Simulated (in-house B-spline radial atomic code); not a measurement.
# Cd¹⁵⁺: starting-point dependence of G0W0 and RPA

G0W0 and RPA are one-shot methods. How much does the choice of start matter for Cd¹⁵⁺?

The numbers are computed with an in-house B-spline radial atomic code, version 1 (RPA, second order, AC-SOSEX and G0W0 (contour deformation) on a non-relativistic mean field, all electrons; no spin-orbit coupling, Breit or QED terms), except any that are marked as measured or tabulated.

## 1. Starting point

| Item | Value |
| --- | --- |
| element | cadmium (Z = 48) |
| charge | +15 |
| electrons | 33 |
| configuration | [Ar] 3d10 4s2 4p3 |
| Hamiltonian | non-relativistic, point nucleus |
| starts | Hartree-Fock, PBE, BLYP, r2SCAN, PBEsol |

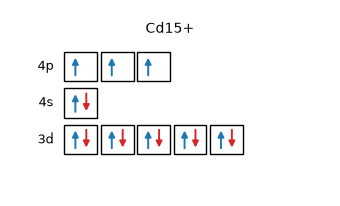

Occupation of the outer shells (arrows by Hund's rule).

## 2. The run with the Hartree-Fock start

Input settings:

```ini
Z = 48
electrons = 33.0
configuration = [Ar] 3d10 4s2 4p3
hamiltonian = nr
method = hf
lmax = 9
spin_polarised = True
box_radius = 5.0
intervals = 49
```

The run is started by

```sh
> python run_gw.py task.json out
```

The settings of every run stand in task.json; they run in order.

From the run's result record (rounded, not every field):

```text
status: converged
energies [hartree]:
  mean_field: -5383.140611
  exx_total: -5383.140612
  exchange: -137.1101522
  rpa: -2.4107698
  rpa_summed: -2.3780961
  direct_second_order: -2.6043606
  second_order_exchange: 0.76219167
  sosex: 0.72798923
rpa_by_multipole [hartree]: [-0.473716, -0.934717, -0.413455, -0.270107, -0.135895, -0.0769619, -0.0382096, -0.021163, -0.00949966, -0.00349003, -0.000771518, -0.000109183]
polarisability [bohr^3: independent particles, RPA]: [0.538825, 0.362094]
gap [hartree]: 2.209488
levels [hartree]:
  - {"name": "4p up", "occ": 1, "e": -14.2682, "sx": -1.987521, "vxc": -1.987521, "sc": -0.03392665, "z": 0.9827794, "qp": -14.30327, "tail": -0.001151962}
  - {"name": "4s down", "occ": 1, "e": -15.17763, "sx": -1.569195, "vxc": -1.569195, "sc": -0.1368724, "z": 0.9829581, "qp": -15.31558, "tail": -0.001075683}
  - {"name": "4s up", "occ": 1, "e": -15.93204, "sx": -2.337221, "vxc": -2.337221, "sc": 0.1906658, "z": 0.8738469, "qp": -15.74234, "tail": -0.0009570251}
  - {"name": "3d down", "occ": 1, "e": -29.10677, "sx": -5.08103, "vxc": -5.08103, "sc": 0.137935, "z": 0.9832925, "qp": -28.97172, "tail": -0.002875659}
  - {"name": "4p down", "occ": 0, "e": -12.96815, "sx": -0.6607821, "vxc": -0.6607821, "sc": -0.1087134, "z": 0.9822387, "qp": -13.07799, "tail": -0.001134578}
```

It took 3.1 s on 1 thread, shared host.

In the record, exx_total is the Hartree-Fock functional on the start's orbitals, rpa_summed the RPA energy up to lmax and rpa the same with the tail beyond it, gap the smallest same-spin excitation energy of the start. For a level, e is the start's value, sx and sc the exchange and correlation self-energies, vxc the start's own term, z the quasi-particle weight, and qp = e + sx − vxc + sc + tail. Deeper levels of weight under 0.85 meet poles of the self-energy and are not shown.

Highest level 4p↑: -388.26 eV in the start, -389.21 eV after G0W0, weight 0.98.

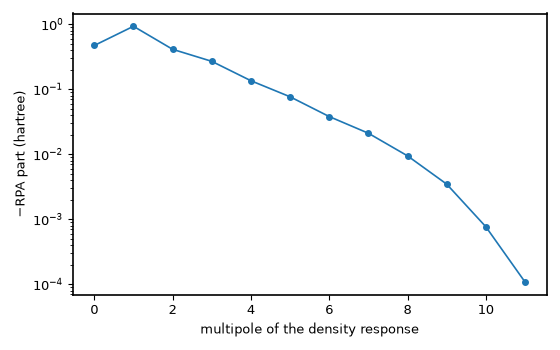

Parts of the RPA correlation energy by multipole, for this run.

## 3. The run with the PBE start

Changes to the settings of step 2:

```diff
@@ -4,3 +4,3 @@
 hamiltonian = nr
-method = hf
+method = pbe,pbe
 lmax = 9
```

Results of the run:

```text
status: converged
energies [hartree]:
  mean_field: -5384.242729
  exx_total: -5383.121848
  exchange: -137.04558
  rpa: -2.5716982
  rpa_summed: -2.5386561
  direct_second_order: -2.8248559
  second_order_exchange: 0.82931447
  sosex: 0.78105385
rpa_by_multipole [hartree]: [-0.506236, -1.01285, -0.439239, -0.285048, -0.141355, -0.079338, -0.0390354, -0.0215032, -0.00963002, -0.0035312, -0.000778954, -0.00010981]
polarisability [bohr^3: independent particles, RPA]: [0.780571, 0.451761]
gap [hartree]: 1.359082
levels [hartree]:
  - {"name": "4p up", "occ": 1, "e": -13.78767, "sx": -2.013683, "vxc": -1.535501, "sc": -0.02653672, "z": 0.9709284, "qp": -14.29356, "tail": -0.001169331}
  - {"name": "4s down", "occ": 1, "e": -14.87608, "sx": -1.606726, "vxc": -1.305567, "sc": -0.1583565, "z": 0.973652, "qp": -15.33669, "tail": -0.001096251}
  - {"name": "3d down", "occ": 1, "e": -27.75952, "sx": -5.07946, "vxc": -3.731169, "sc": 0.1857765, "z": 0.9743031, "qp": -28.92491, "tail": -0.002873531}
  - {"name": "4p down", "occ": 0, "e": -13.517, "sx": -0.7025542, "vxc": -1.26342, "sc": -0.1328352, "z": 0.9712008, "qp": -13.09014, "tail": -0.001173503}
```

Wall time 3.1 s (1 thread, shared host).

The 4p↑ level moves from -375.18 to -388.95 eV (weight 0.97).

## 4. The run with the BLYP start

Changes to the settings of step 3:

```diff
@@ -4,3 +4,3 @@
 hamiltonian = nr
-method = pbe,pbe
+method = b88,lyp
 lmax = 9
```

Results of the run:

```text
status: converged
energies [hartree]:
  mean_field: -5384.877987
  exx_total: -5383.119262
  exchange: -137.046748
  rpa: -2.5724524
  rpa_summed: -2.5394203
  direct_second_order: -2.8259224
  second_order_exchange: 0.82948025
  sosex: 0.78117398
rpa_by_multipole [hartree]: [-0.506953, -1.01297, -0.439268, -0.285014, -0.141333, -0.0793135, -0.0390238, -0.0214969, -0.00962741, -0.0035302, -0.000778706, -0.000109751]
polarisability [bohr^3: independent particles, RPA]: [0.781591, 0.45236]
gap [hartree]: 1.357257
levels [hartree]:
  - {"name": "4p up", "occ": 1, "e": -13.77818, "sx": -2.014652, "vxc": -1.526861, "sc": -0.02616558, "z": 0.9708314, "qp": -14.2933, "tail": -0.001169155}
  - {"name": "4s down", "occ": 1, "e": -14.88358, "sx": -1.607558, "vxc": -1.31356, "sc": -0.1584202, "z": 0.9735583, "qp": -15.33709, "tail": -0.001096045}
  - {"name": "3d down", "occ": 1, "e": -27.75198, "sx": -5.078825, "vxc": -3.723184, "sc": 0.186507, "z": 0.9742182, "qp": -28.92399, "tail": -0.002872108}
  - {"name": "4p down", "occ": 0, "e": -13.52632, "sx": -0.70327, "vxc": -1.273177, "sc": -0.133152, "z": 0.9711234, "qp": -13.09074, "tail": -0.001173081}
```

It took 3.1 s on 1 thread, shared host.

Highest level 4p↑: -374.92 eV in the start, -388.94 eV after G0W0, weight 0.97.

## 5. The run with the r2SCAN start

Changes to the settings of step 4:

```diff
@@ -4,3 +4,3 @@
 hamiltonian = nr
-method = b88,lyp
+method = r2scan
 lmax = 9
```

Results of the run:

```text
status: converged
energies [hartree]:
  mean_field: -5384.749564
  exx_total: -5383.129774
  exchange: -137.071595
  rpa: -2.5444103
  rpa_summed: -2.5117187
  direct_second_order: -2.7896372
  second_order_exchange: 0.81845969
  sosex: 0.77196736
rpa_by_multipole [hartree]: [-0.500316, -1.00288, -0.43447, -0.281916, -0.139828, -0.078518, -0.0386237, -0.0212738, -0.0095239, -0.0034923, -0.000770953, -0.000108784]
polarisability [bohr^3: independent particles, RPA]: [0.757892, 0.443332]
gap [hartree]: 1.399983
levels [hartree]:
  - {"name": "4p up", "occ": 1, "e": -13.83327, "sx": -2.009384, "vxc": -1.574793, "sc": -0.02785652, "z": 0.9726746, "qp": -14.29687, "tail": -0.001143957}
  - {"name": "4s down", "occ": 1, "e": -14.86758, "sx": -1.595999, "vxc": -1.28591, "sc": -0.1560396, "z": 0.9748461, "qp": -15.33478, "tail": -0.001070701}
  - {"name": "3d down", "occ": 1, "e": -27.88436, "sx": -5.078073, "vxc": -3.852106, "sc": 0.1774494, "z": 0.9764844, "qp": -28.93573, "tail": -0.002851908}
  - {"name": "4p down", "occ": 0, "e": -13.46759, "sx": -0.6972143, "vxc": -1.206073, "sc": -0.1280822, "z": 0.9728368, "qp": -13.08797, "tail": -0.001148903}
```

It took 3.2 s on 1 thread, shared host.

Highest level 4p↑: -376.42 eV in the start, -389.04 eV after G0W0, weight 0.97.

## 6. The run with the PBEsol start

Changes to the settings of step 5:

```diff
@@ -4,3 +4,3 @@
 hamiltonian = nr
-method = r2scan
+method = pbesol
 lmax = 9
```

Results of the run:

```text
status: converged
energies [hartree]:
  mean_field: -5381.80721
  exx_total: -5383.11864
  exchange: -137.0139782
  rpa: -2.5726079
  rpa_summed: -2.5395699
  direct_second_order: -2.8261957
  second_order_exchange: 0.82961479
  sosex: 0.78126599
rpa_by_multipole [hartree]: [-0.50679, -1.01312, -0.439325, -0.285069, -0.141358, -0.0793283, -0.0390311, -0.0215009, -0.00962942, -0.00353091, -0.000778838, -0.000109766]
polarisability [bohr^3: independent particles, RPA]: [0.780852, 0.451547]
gap [hartree]: 1.356666
levels [hartree]:
  - {"name": "4p up", "occ": 1, "e": -13.78559, "sx": -2.015211, "vxc": -1.534271, "sc": -0.02647417, "z": 0.9708637, "qp": -14.29418, "tail": -0.001170132}
  - {"name": "4s down", "occ": 1, "e": -14.87028, "sx": -1.60787, "vxc": -1.300199, "sc": -0.1583501, "z": 0.9736685, "qp": -15.3374, "tail": -0.00109701}
  - {"name": "3d down", "occ": 1, "e": -27.75486, "sx": -5.079062, "vxc": -3.72175, "sc": 0.1860607, "z": 0.9743348, "qp": -28.92899, "tail": -0.002872909}
  - {"name": "4p down", "occ": 0, "e": -13.51361, "sx": -0.7037912, "vxc": -1.261086, "sc": -0.1328432, "z": 0.9711736, "qp": -13.09033, "tail": -0.001174681}
```

Run time: 3.1 s. Hardware: 1 thread, shared host.

Highest level 4p↑: -375.13 eV in the start, -388.96 eV after G0W0, weight 0.97.

## 7. The members side by side

```tsv
start	level	mean field (eV)	G0W0 (eV)	weight	RPA (hartree)	RPA+SOSEX (hartree)	α, direct RPA (bohr³)	time	miss (eV)
Hartree-Fock	4p↑	-388.26	-389.21	0.983	-2.41077	-1.68278	0.3621	3.1 s	+4.21
PBE	4p↑	-375.18	-388.95	0.971	-2.57170	-1.79064	0.4518	3.1 s	+3.95
BLYP	4p↑	-374.92	-388.94	0.971	-2.57245	-1.79128	0.4524	3.1 s	+3.94
r2SCAN	4p↑	-376.42	-389.04	0.973	-2.54441	-1.77244	0.4433	3.2 s	+4.04
PBEsol	4p↑	-375.13	-388.96	0.971	-2.57261	-1.79134	0.4515	3.1 s	+3.96
```

The miss is the G0W0 removal energy (the level with its sign changed) less the tabulated theoretical ionisation energy, 385.00 ± 3 eV. Times are single runs on a shared host.

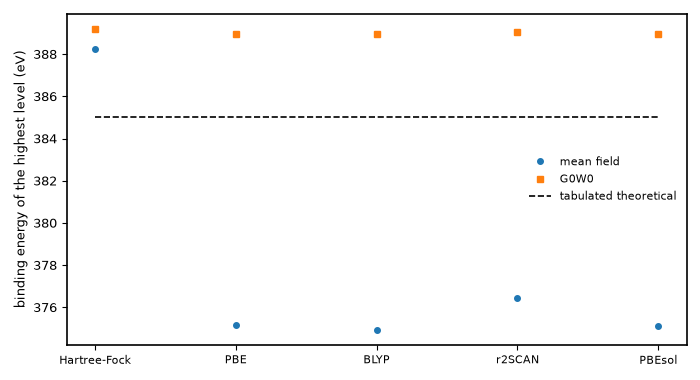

Binding energy of the highest occupied level, before and after G0W0, with the tabulated theoretical ionisation energy dashed.

## 8. Results

| quantity | value |
| --- | --- |
| highest level, mean field (range over the runs) | -388.26 to -374.92 eV |
| highest level, G0W0 (range over the runs) | -389.21 to -388.94 eV |
| RPA correlation energy | -2.573 to -2.411 hartree |
| RPA+SOSEX | -1.7913 to -1.6828 hartree |
| tabulated theoretical ionisation energy (4p shell) | 385.00 ± 3 eV (NIST Atomic Spectra Database, ionization energies) |
| G0W0 removal energy less that value | +3.94 to +4.21 eV |

**Reading.** The starts spread the highest level over 13.3 eV; after G0W0 0.27 eV remain, 2.0 % of that. Semilocal starts leave the level too high; G0W0 lowers it by 13 to 14 eV. RPA gives the most correlation on PBEsol and the least on Hartree-Fock (6.3 % apart); over the runs it loosely follows the gap of the start, as smaller excitation energies give more correlation. All runs miss the tabulated theoretical ionisation energy, 385.00 ± 3 eV, by about +3.96 eV (+1.0 %), far more than they differ among themselves. Relativity is left out, and for this shell its effect can be as large as the miss, so the comparison tests the Hamiltonian as much as the method. Read as a removal energy, the bare PBE level is off by -9.82 eV (-2.6 %) and the nearest bare level, Hartree-Fock's, by +3.26 eV. For so heavy an element the non-relativistic levels are a model, not the real atom's.
